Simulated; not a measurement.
Geometry relaxation of Al$_{2}$O$_{3}$ (part 1 of 2)

System: Al$_{2}$O$_{3}$ (20 atoms in the cell).
Method: DFT, PBE, plane-wave PAW, default files, scalar-relativistic, no spin polarisation.

The structure derives from a Materials Project entry. It belongs to a series of runs on one base structure; here: ions relaxed at fixed cell. Figures and captions count atoms from 1; the log counts them from 0 in places.

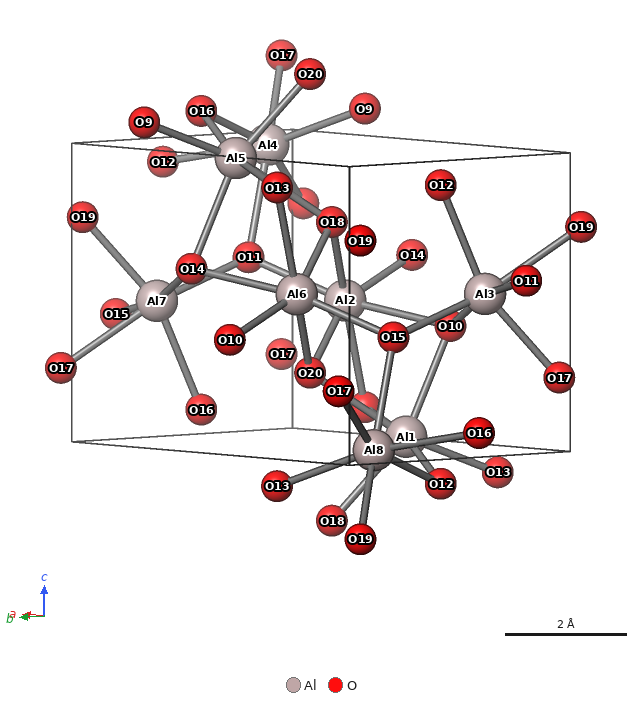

Figure 1. The structure as given in the input (ball-and-stick view of the cell of the calculation, seen at an oblique angle; bonded neighbours outside the cell are drawn too; atoms are numbered from 1 in the order of the input). Near neighbours in the crystal (not all of them lie inside the picture): Al has 6 O at 1.87 to 2.03 Å; O has 4 Al at 1.87 to 2.03 Å.

The input:
```yaml
crystal:
  lattice:
    - [7.089941, 0.0, 0.0]
    - [0.0, 4.846933, 0.0]
    - [0.0, 0.0, 4.985404]
  atoms:
    - { symbol: Al, position: [0.390395, 0.252152, 0.030514] }
    - { symbol: Al, position: [0.609605, 0.252152, 0.469486] }
    - { symbol: Al, position: [0.109605, 0.247848, 0.530514] }
    - { symbol: Al, position: [0.890395, 0.247848, 0.969486] }
    - { symbol: Al, position: [0.609605, 0.747848, 0.969486] }
    - { symbol: Al, position: [0.390395, 0.747848, 0.530514] }
    - { symbol: Al, position: [0.890395, 0.752152, 0.469486] }
    - { symbol: Al, position: [0.109605, 0.752152, 0.030514] }
    - { symbol: O, position: [0.654002, 0.107021, 0.101976] }
    - { symbol: O, position: [0.345998, 0.107021, 0.398024] }
    - { symbol: O, position: [0.845998, 0.392979, 0.601976] }
    - { symbol: O, position: [0.154002, 0.392979, 0.898024] }
    - { symbol: O, position: [0.345998, 0.892979, 0.898024] }
    - { symbol: O, position: [0.654002, 0.892979, 0.601976] }
    - { symbol: O, position: [0.154002, 0.607021, 0.398024] }
    - { symbol: O, position: [0.845998, 0.607021, 0.101976] }
    - { symbol: O, position: [0.0, 0.049404, 0.25] }
    - { symbol: O, position: [0.5, 0.450596, 0.75] }
    - { symbol: O, position: [0.0, 0.950596, 0.75] }
    - { symbol: O, position: [0.5, 0.549404, 0.25] }
kpoints:
  mp_grid: { grid: [4, 5, 5] }
scf:
  occupations: { method: fermi_dirac, width: 0.01 }
hamiltonian:
  xc: pbe
  pseudopotentials: { kind: paw }
output:
  forces: true
  stress: true
  populations: true
  efg:
    quadrupole_moments_barn: { Al: 0.1466, O: -0.02558 }
    contact_densities: true
relax:
  f_tol: 0.02
  max_steps: 60
```

Hardware: 4 threads of Arm Neoverse V2, 24 GiB of memory available, shared host.

Launched with:
```bash
dft run input.yaml --threads 4 --pin off --max-ram 8192MiB --backend cpu --events-out ev --progress --plain --runs-dir out
```

Log:
```
Warning: output.stress: scf.convergence.dr2_threshold = 1e-7 eV (the SCF's general default) is looser than the 2e-9 eV advised for a printed stress (1e-10 eV for each atom of the cell: 20). What an SCF threshold leaves in a stress goes as its square root, and in the free energy as the threshold itself, and one threshold admits the most on a small cell: of the crystals measured, under no hybrid functional and no lock of the moments, on runs that ended without the residual-converged pass, on stresses that held no estimate of that error, the worst erred by over 100 MPa in a component at 1e-7 eV an atom and by under 5 at 1e-10. Every solve of this run answers to scf.convergence.dr2_threshold, and the tensor of one is reported: a single SCF on the reported geometry and on this run's grids (its basis.xc_grid and basis.ecutrho_ratio typed), with scf.convergence.dr2_threshold at 2e-9 eV or tighter, prints it and tightens no other solve. Else set scf.convergence.dr2_threshold to 2e-9 eV or tighter. The threshold is an SCF's pass mark: one that does not reach it within its budget of iterations ends unconverged, or closes short of it on a stop that the run arms, and scf.convergence.dr2_threshold's page says what that costs each kind of run
Engine: dft, aarch64-unknown-linux-gnu
Pseudopotentials: kind: paw
Pseudopotential: Al, paw, valence charge 3, recommended cutoff 420 eV (normal), Al.paw
Pseudopotential: O, paw, valence charge 6, recommended cutoff 420 eV (normal), O.paw
Functional definition: PBE
  parameter kappa = 0.804
  parameter beta = 0.06672455060314922
  exchange = pbe_x(kappa = kappa, mu = beta*pi^2/3)
  correlation = pbe_c(beta = beta)
Crystal: 20 atoms, lattice volume = 171.321 Å³
Basis set: ecut = 420 eV, 3351 PW (Γ), exchange–correlation on 96×72×72 points (8 copies of the dense FFT grid, shifted against one another)
Bands: 68, of which v1, the nominal top of the filled ones, is band 48 counted from 1 (47 counted from 0)
Symmetry: 8 space group operations
Space group: Pbcn (ITA 60), of the structure as read, at distance tolerance 5.6e-5 Å
k-points: 27 of 100
Non-local potential: Al, projectors of the file, l = 0: 2, l = 1: 2, l = 2: 1
Non-local potential: O, projectors of the file, l = 0: 2, l = 1: 2, l = 2: 1
PAW form: soft (Blöchl's): semilocal exchange-correlation on the pseudo side does not see the compensation charge
PAW one-centre angular grid: Al, 110 points (default); XC on 64 Gauss nodes
PAW one-centre angular grid: O, 110 points (default); XC on 64 Gauss nodes
Initial density: superposition of atomic densities (neutral atoms: chi_scale 0, normalization atom), corrected by the library's trained network
Initial wavefunctions: pseudopotential atomic-orbital guess
Functional: x = pbe(κ = 0.804, μ = 0.2195149727645171), c = pbe(β = 0.06672455060314922)
SCF iter   1: F=—  HF=-11137.349382 eV  |F-HF|=—  |Δ(HF+E_count)|=         —  Δρ=2.07e-3  dr2=4.24e-3  ethr=1.77e-3  ⟨swp⟩=6.4  Hψ=8359  notcnv=0  defer=160
preconditioner: auto → Resta (q_TF=auto, 2.477 Å⁻¹)  ε∞=3.7  [insulator: Δε(μ)=5.309 eV  Ē_g=16.842 eV  σ=0.010 eV  W_gap=1.00  n_scr=36 (ndim 8)  ℏωp=27.8 eV  f_vac=0.000  D(μ)=0.00/eV (n_scr^D=0)  ε∞_Penn≈3.7]
SCF iter   2: F=—  HF=-11137.351175 eV  |F-HF|=—  |Δ(HF+E_count)|=   1.79e-3  Δρ=1.07e-3  dr2=1.02e-3  ethr=4.42e-6  ⟨swp⟩=2.7  Hψ=3619  notcnv=0  defer=377
SCF iter   3: F=—  HF=-11137.352415 eV  |F-HF|=—  |Δ(HF+E_count)|=   1.24e-3  Δρ=3.46e-4  dr2=1.59e-4  ethr=1.06e-6  ⟨swp⟩=2.0  Hψ=2594  notcnv=0  defer=377
iter 4 did not close the SCF: its close was put off for the readings that it lacked (scf_convergence_deferred on its scf_iter line)
SCF iter   4: F=-11137.352493 eV  HF=-11137.352494 eV  |F-HF|=2.89e-7  |Δ(HF+E_count)|=   7.86e-5  Δρ=8.79e-5  dr2=8.13e-6  ethr=1.65e-7  ⟨swp⟩=2.0  Hψ=2478  notcnv=0  defer=377
iter 5 did not close the SCF: its close was put off for the readings that it lacked (scf_convergence_deferred on its scf_iter line)
SCF iter   5: F=-11137.352495 eV  HF=-11137.352495 eV  |F-HF|=6.88e-7  |Δ(HF+E_count)|=   1.12e-6  Δρ=3.41e-5  dr2=1.14e-6  ethr=8.47e-9  ⟨swp⟩=2.0  Hψ=2551  notcnv=0  defer=377
SCF iter   6: F=-11137.352496 eV  HF=-11137.352496 eV  |F-HF|=3.80e-8  |Δ(HF+E_count)|=   9.55e-7  Δρ=6.52e-6  dr2=4.89e-8  ethr=1.18e-9  ⟨swp⟩=1.7  Hψ=4440  notcnv=0
SCF 1 converged in 6 iterations: F = -11137.352496 eV  dr2 = 4.89e-8
  greatest PAW one-centre occupation: 0.861 electrons in one spin orbital (limit 2), on the O atom at site 19 (counted from 0), in its partial waves of l = 0
relax step   1: F+E_penalty+E_count = -11137.35249576 eV  Δ(F+E_penalty+E_count) = +0.000e0 eV  max|allowed force component| = 7.307e-3 eV/Å  Δτ_max = 0.0000 Å  (6 SCF iters, dr2 threshold 1.00e-5 eV, accepted)
Initial density: handed on by an earlier stage of this run
Initial wavefunctions: those handed on with the density
iter 1 solved again at ethr=4.96e-11 eV; its pass at ethr=3.10e-3 eV (dr2=4.76e-8 eV) is discarded
SCF iter   1: F=—  HF=-11137.352357 eV  |F-HF|=—  |Δ(HF+E_count)|=         —  Δρ=7.30e-6  dr2=4.85e-8  ethr=4.96e-11  ⟨swp⟩=1.0  Hψ=4631  notcnv=0  defer=377
preconditioner: auto → Resta (q_TF=auto, 2.477 Å⁻¹)  ε∞=3.7  [insulator: Δε(μ)=5.320 eV  Ē_g=16.848 eV  σ=0.010 eV  W_gap=1.00  n_scr=36 (ndim 8)  ℏωp=27.8 eV  f_vac=0.000  D(μ)=0.00/eV (n_scr^D=0)  ε∞_Penn≈3.7]
SCF iter   2: F=—  HF=-11137.352496 eV  |F-HF|=—  |Δ(HF+E_count)|=   1.39e-4  Δρ=4.19e-6  dr2=2.25e-8  ethr=4.96e-11  ⟨swp⟩=4.0  Hψ=5508  notcnv=0
SCF iter   3: F=-11137.352496 eV  HF=-11137.352496 eV  |F-HF|=6.13e-10  |Δ(HF+E_count)|=   1.74e-8  Δρ=1.84e-6  dr2=4.46e-9  ethr=2.34e-11  ⟨swp⟩=2.0  Hψ=4781  notcnv=0
SCF 2 converged in 3 iterations: F = -11137.352496 eV  dr2 = 4.46e-9
relax step   2: F+E_penalty+E_count = -11137.35249577 eV  Δ(F+E_penalty+E_count) = -6.938e-9 eV  max|allowed force component| = 7.328e-3 eV/Å  Δτ_max = 0.0000 Å  (3 SCF iters, accepted)
```

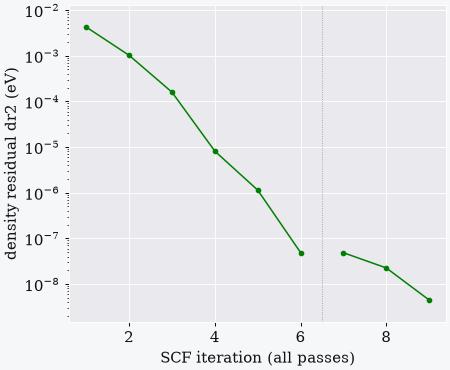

Figure 2. Convergence of the self-consistent field: density residual dr2 against the SCF iteration. The dotted lines part the SCF passes of the relaxation: geometry steps, rejected trials and re-solves on a re-selected basis. The passes take 6 and 3 iterations.

```
NSCF: frozen V_eff on 27 k-points
the band table was solved once a step of the walk had ended and its energy, with any forces and stress, was formed, with the checks that follow a solve (9657 applications of the Hamiltonian). They found nothing against the state; the energy, forces and stress were not computed again (output.eigenvalues in the input reference)
SCF converged after 3 iterations
Free energy (F): -11137.352496 eV
Harris-Foulkes:  -11137.352496 eV  (|F-HF|=6.13e-10)
Internal energy: -11137.352496 eV  (E = F + TS)
E sigma→0 (E₀):  -11137.352496 eV
Fermi energy:    10.575395 eV
--- Per-component energies (eV) ---
  E_band       = 151.909043
  E_kinetic    = 2355.865607
  E_local      = -3900.054982  (includes V_loc(G=0)·N_el)
  E_nonlocal   = 646.288503
  E_hartree    = 1452.497708
  E_xc         = -1224.659183
  E_vxc        = -1391.073981  (∫ρ·V_xc dr)
  E_paw        = -5640.957925  (= ΣΔE_a)
  E_vpaw       = -464.139294  (= ΣTr[D̂ρ^β])
  E_aug_tail   = 0.030236  (compensation charges beyond the density's cutoff)
  E_ewald      = -4826.362459
  E_smearing   = -0.000000  (= −TS)
  E_closure    = -0.000000  (closes the sum)
  Σ components = -11137.352496   (vs F -11137.352496, Δ=0.00e0)
--- Forces (eV/Å), atoms counted from 1 ---
  atom   1  Al     0.00732752    -0.00141491     0.00236157
  atom   2  Al    -0.00732752    -0.00141491    -0.00236157
  atom   3  Al    -0.00732752     0.00141491     0.00236157
  atom   4  Al     0.00732752     0.00141491    -0.00236157
  atom   5  Al    -0.00732752     0.00141491    -0.00236157
  atom   6  Al     0.00732752     0.00141491     0.00236157
  atom   7  Al     0.00732752    -0.00141491    -0.00236157
  atom   8  Al    -0.00732752    -0.00141491     0.00236157
  atom   9  O     -0.00132515    -0.00386041    -0.00013201
  atom  10  O      0.00132515    -0.00386041     0.00013201
  atom  11  O      0.00132515     0.00386041    -0.00013201
  atom  12  O     -0.00132515     0.00386041     0.00013201
  atom  13  O      0.00132515     0.00386041     0.00013201
  atom  14  O     -0.00132515     0.00386041    -0.00013201
  atom  15  O     -0.00132515    -0.00386041     0.00013201
  atom  16  O      0.00132515    -0.00386041    -0.00013201
  atom  17  O      0.00000000     0.00344130    -0.00000000
  atom  18  O      0.00000000    -0.00344130    -0.00000000
  atom  19  O      0.00000000    -0.00344130    -0.00000000
  atom  20  O     -0.00000000     0.00344130     0.00000000
  max |Σ_I F_I| component: 1.52e-18 eV/Å
--- Stress (GPa, compression-positive) ---
        0.158613       0.000000       0.000000
        0.000000       0.119565       0.000000
        0.000000       0.000000       0.221295
  P = ⅓ Tr σ = 0.1665 GPa (1.665 kbar)
```

Timing: the run behind this (20 atoms in its input) needed 9.7 s (wall time) on 4 threads of Arm Neoverse V2. The machine was shared, and the program was a development build.
